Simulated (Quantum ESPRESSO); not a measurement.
## BaMn2P2: which magnetic order is lowest

Does BaMn2P2 prefer parallel or opposed moments, or none?

Program: Quantum ESPRESSO 7.5. Level of theory: PBE; plane waves with GBRV 1.5 PBE potentials, no spin-orbit coupling. Results are calculated unless marked as measured.

**Measured values to reproduce.**

“Nature of the Magnetic Order in BaMn2As2” (2009, arxiv:0907.4094) quotes from earlier work for BaMn2P2, tetragonal ThCr2Si2-type (quoted from earlier work): moment (ordered moment per Mn) 4.2 ± 0.1 μB [literature value cited for comparison; measurement temperature and sample form not stated …].

This is a report of a sequence of runs, with most program output left out.

### Step 1. The starting structure

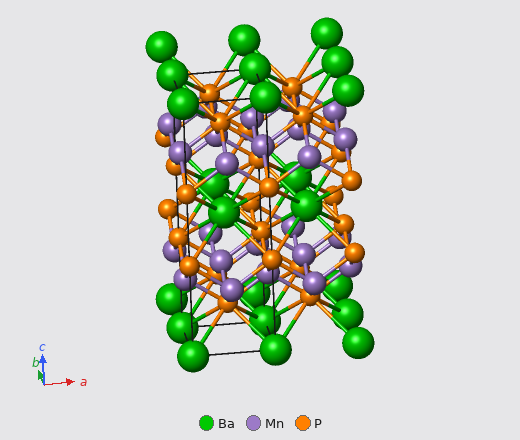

The cell as given, slightly off an axis (barium green, manganese light purple, phosphorus orange). 2×2×1 cells are drawn. This picture shows the conventional cell, with its axes. Some periodic images of atoms are drawn too.

The cell comes from the Crystallography Open Database.

### Step 2. Start 1: ferro ++

The signs are those of the starting moments on the seeded atoms, the atoms that are given a moment.

ASE passes magmoms on as starting_magnetization. pw.x reads values of 1 or more as Bohr magnetons; where all are smaller, it reads them as fractions of the valence charge.

Contents of pw.py:

```python
from ase import Atoms
from ase.calculators.espresso import Espresso, EspressoProfile

atoms = Atoms(['Ba', 'Mn', 'Mn', 'P', 'P'],
    cell=[[-2.0185, 2.0185, 6.5305],
         [2.0185, -2.0185, 6.5305],
         [2.0185, 2.0185, -6.5305]],
    scaled_positions=[[0.0, 0.0, 0.0],
         [0.75, 0.25, 0.5],
         [0.25, 0.75, 0.5],
         [0.357, 0.357, 0.0],
         [0.643, 0.643, 0.0]],
    pbc=True,
    magmoms=[0.0, 3.5, 3.5, 0.0, 0.0])
input_data = {
    'control': {'calculation': 'scf', 'prefix': 'pwscf', 'outdir': './tmp', 'disk_io': 'nowf'},
    'system': {'ecutwfc': 40.0, 'ecutrho': 280.0, 'nbnd': 38, 'occupations': 'smearing', 'smearing': 'fd', 'degauss': 0.00734986, 'nspin': 2},
    'electrons': {'conv_thr': 1e-08, 'electron_maxstep': 150, 'mixing_beta': 0.3},
}
atoms.calc = Espresso(
    profile=EspressoProfile(command='mpirun -n 4 pw.x -nk 4', pseudo_dir='pseudo'),
    pseudopotentials={'Ba': 'ba_pbe_v1.uspp.F.UPF', 'Mn': 'mn_pbe_v1.5.uspp.F.UPF', 'P': 'p_pbe_v1.5.uspp.F.UPF'},
    input_data=input_data,
    kpts=(10, 10, 10),
    koffset=(0, 0, 0))
atoms.get_potential_energy()
energy = atoms.calc.results['free_energy']
print(f'free energy: {energy:.6f} eV')
print('site moments (muB):', atoms.get_magnetic_moments().round(3))
```

Contents of espresso.pwi:

```
&CONTROL
   calculation      = 'scf'
   outdir           = './tmp'
   prefix           = 'pwscf'
   disk_io          = 'nowf'
   pseudo_dir       = 'pseudo'
/
&SYSTEM
   nbnd             = 38
   ecutwfc          = 40.0
   ecutrho          = 280.0
   occupations      = 'smearing'
   degauss          = 0.00734986
   smearing         = 'fd'
   nspin            = 2
   starting_magnetization(1) = 0.0
   starting_magnetization(2) = 3.5
   starting_magnetization(3) = 0.0
   ntyp             = 3
   nat              = 5
   ibrav            = 0
/
&ELECTRONS
   electron_maxstep = 150
   conv_thr         = 1e-08
   mixing_beta      = 0.3
/
&IONS
/
&CELL
/
&FCP
/
&RISM
/
ATOMIC_SPECIES
Ba  137.327 ba_pbe_v1.uspp.F.UPF
Mn  54.938044 mn_pbe_v1.5.uspp.F.UPF
P  30.973761998 p_pbe_v1.5.uspp.F.UPF

K_POINTS automatic
10 10 10  0 0 0

CELL_PARAMETERS angstrom
-2.01850000000000 2.01850000000000 6.53050000000000
2.01850000000000 -2.01850000000000 6.53050000000000
2.01850000000000 2.01850000000000 -6.53050000000000

ATOMIC_POSITIONS angstrom
Ba  0.0000000000 0.0000000000 0.0000000000  
Mn  -0.0000000000 2.0185000000 3.2652500000  
Mn  2.0185000000 0.0000000000 3.2652500000  
P  -0.0000000000 0.0000000000 4.6627770000  
P  -0.0000000000 0.0000000000 8.3982230000
```

Started as:

```
$ OMP_NUM_THREADS=1 python3 pw.py > pw.log
```

It took 7.6 min on 4 MPI ranks of Arm Neoverse V1, shared host; peak memory 1.2 GiB; 30 min of CPU time.

Spin moment in the atom's sphere by atom:

```
atom  spin moment in the atom's sphere (μB)
 Ba1                                   0.01
 Mn2                                   2.67
 Mn3                                   2.67
  P4                                  -0.10
  P5                                  -0.10
```

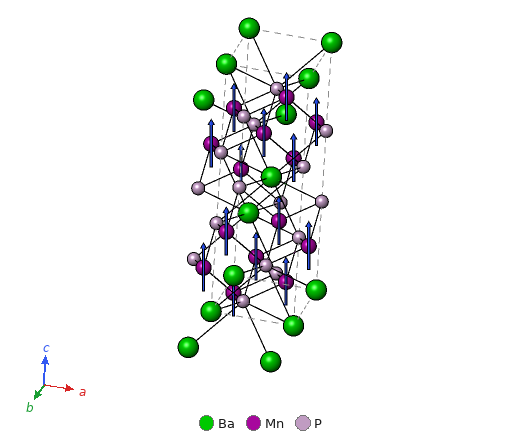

Spin moment in the atom's sphere as arrows, the longest 2.67 μB. Up and down stand for the sign. Arrows give size and sign along the axis of quantisation, drawn up and down the page. 1×2×1 conventional cells are drawn. Some periodic images of atoms are drawn too.

This step gave:

- smearing term TS: 0.1757 eV
- magnetization: 5.485 μB
- absolute magnetization: 6.152 μB
- final state: ferromagnetic

### Step 3. Run 2 (antiferro +−)

Changes to pw.py since step 2:

```diff
@@ -13,6 +13,6 @@
     pbc=True,
-    magmoms=[0.0, 3.5, 3.5, 0.0, 0.0])
+    magmoms=[0.0, 3.5, -3.5, 0.0, 0.0])
 input_data = {
     'control': {'calculation': 'scf', 'prefix': 'pwscf', 'outdir': './tmp', 'disk_io': 'nowf'},
-    'system': {'ecutwfc': 40.0, 'ecutrho': 280.0, 'nbnd': 38, 'occupations': 'smearing', 'smearing': 'fd', 'degauss': 0.00734986, 'nspin': 2},
+    'system': {'ecutwfc': 40.0, 'ecutrho': 280.0, 'nbnd': 34, 'occupations': 'smearing', 'smearing': 'fd', 'degauss': 0.00734986, 'nspin': 2},
     'electrons': {'conv_thr': 1e-08, 'electron_maxstep': 150, 'mixing_beta': 0.3},
```

Changes to espresso.pwi since step 2:

```diff
@@ -8,3 +8,3 @@
 &SYSTEM
-   nbnd             = 38
+   nbnd             = 34
    ecutwfc          = 40.0
@@ -17,4 +17,5 @@
    starting_magnetization(2) = 3.5
-   starting_magnetization(3) = 0.0
-   ntyp             = 3
+   starting_magnetization(3) = -3.5
+   starting_magnetization(4) = 0.0
+   ntyp             = 4
    nat              = 5
@@ -38,2 +39,3 @@
 Mn  54.938044 mn_pbe_v1.5.uspp.F.UPF
+Mn1 54.938044 mn_pbe_v1.5.uspp.F.UPF
 P  30.973761998 p_pbe_v1.5.uspp.F.UPF
@@ -51,3 +53,3 @@
 Mn  -0.0000000000 2.0185000000 3.2652500000  
-Mn  2.0185000000 0.0000000000 3.2652500000  
+Mn1 2.0185000000 0.0000000000 3.2652500000  
 P  -0.0000000000 0.0000000000 4.6627770000
```

Started as:

```
$ OMP_NUM_THREADS=1 python3 pw.py > pw.log
```

Elapsed: 7 min, on 4 MPI ranks; peak memory 1.2 GiB; 28 min of CPU time.

Spin moment in the atom's sphere by atom:

```
atom  spin moment in the atom's sphere (μB)
 Ba1                                   0.00
 Mn2                                   3.31
 Mn3                                  -3.31
  P4                                   0.00
  P5                                   0.00
```

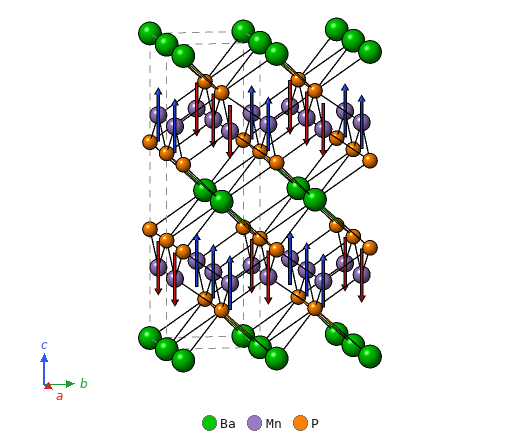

Spin moment in the atom's sphere as arrows, the longest 3.31 μB. Up and down stand for the sign. Arrows give size and sign along the axis of quantisation, drawn up and down the page. The two directions have two colours. 2×2×1 conventional cells are drawn. Some periodic images of atoms are drawn too.

This step gave:

| Item | Value |
| --- | --- |
| smearing term TS | 0.03046 eV |
| magnetization | 0 μB |
| absolute magnetization | 7.559 μB |
| final state | antiferromagnetic |

### Step 4. Start 3: no spin polarisation

Changes to pw.py since step 3:

```diff
@@ -12,7 +12,6 @@
          [0.643, 0.643, 0.0]],
-    pbc=True,
-    magmoms=[0.0, 3.5, -3.5, 0.0, 0.0])
+    pbc=True)
 input_data = {
     'control': {'calculation': 'scf', 'prefix': 'pwscf', 'outdir': './tmp', 'disk_io': 'nowf'},
-    'system': {'ecutwfc': 40.0, 'ecutrho': 280.0, 'nbnd': 34, 'occupations': 'smearing', 'smearing': 'fd', 'degauss': 0.00734986, 'nspin': 2},
+    'system': {'ecutwfc': 40.0, 'ecutrho': 280.0, 'nbnd': 34, 'occupations': 'smearing', 'smearing': 'fd', 'degauss': 0.00734986},
     'electrons': {'conv_thr': 1e-08, 'electron_maxstep': 150, 'mixing_beta': 0.3},
@@ -28,2 +27 @@
 print(f'free energy: {energy:.6f} eV')
-print('site moments (muB):', atoms.get_magnetic_moments().round(3))
```

Started as:

```
$ OMP_NUM_THREADS=1 python3 pw.py > pw.log
```

Run time: 3 min. Hardware: 4 MPI ranks; peak memory 0.76 GiB; 12 min of CPU time.

This step gave:

```yaml
smearing_term_ts: 0.2617 eV
final_state: non-magnetic (no spin polarisation)
```

### Step 5. Ranking

An order is kept where moments of 0.15 μB or more survive with the typed signs; meshes match where a doubled cell samples the same k points as the first cell.

Orders:

```
               start        final state  typed order kept  energy over the lowest (meV a seeded atom)  largest site moment (μB)  net moment (μB a cell of the first run)  mesh matched  CPU time (s)
            ferro ++      ferromagnetic               yes                                       352.6                     2.669                                    5.485           yes          1826
        antiferro +-  antiferromagnetic               yes                                           0                     3.307                                        0           yes          1673
no spin polarisation       non-magnetic                 -                                       725.4                         0                                        0           yes         728.4
```

### Step 6. What came out

```
lowest state found      : antiferromagnetic (from antiferro +-)
largest site moment     : 3.31 μB
next state with moments : ferromagnetic, 353 meV a seeded atom higher
state without moments   : 725 meV a seeded atom higher
```

What this shows: Only these 3 starts were compared; other wavevectors, canted and longer-period orders were not. A computed site moment is spin alone and hangs on the region that is counted: the program's spheres do not touch and miss the tail of the moment. Measured moments hold any orbital part as well, and belong to the order of the sample, which need not be the order of this run. Energies are free energies at an electronic temperature of 1160 K, which lowers moments and differences where the moments are itinerant.

Computed beside measured:

| quantity | measured | in the sphere |
| --- | --- | --- |
| moment (Mn) (μB) | 4.2 | 3.31 (-21.3 %) |

Measured values from arxiv:0907.4094 (2009).

**Verdict.** The moment is off by -21.3 %. No cell relaxation is part of this session.

[Logs and program files are shortened in this print: banners, set-up blocks, solver, clock and traceback lines can be left out without a mark of their own.]

[Logs are printed without paths, hosts, clocks, repeated set-up lines and the standing remarks that a program may print on its own settings, such as how far it seeks lower states.]

[Hosts, paths, dates, database ids (printed as entryN), source tags and the programs' standing remarks are cut or masked in the printed files.]

[Where a cell is said to come from a database of computed structures, the database is the Materials Project.]
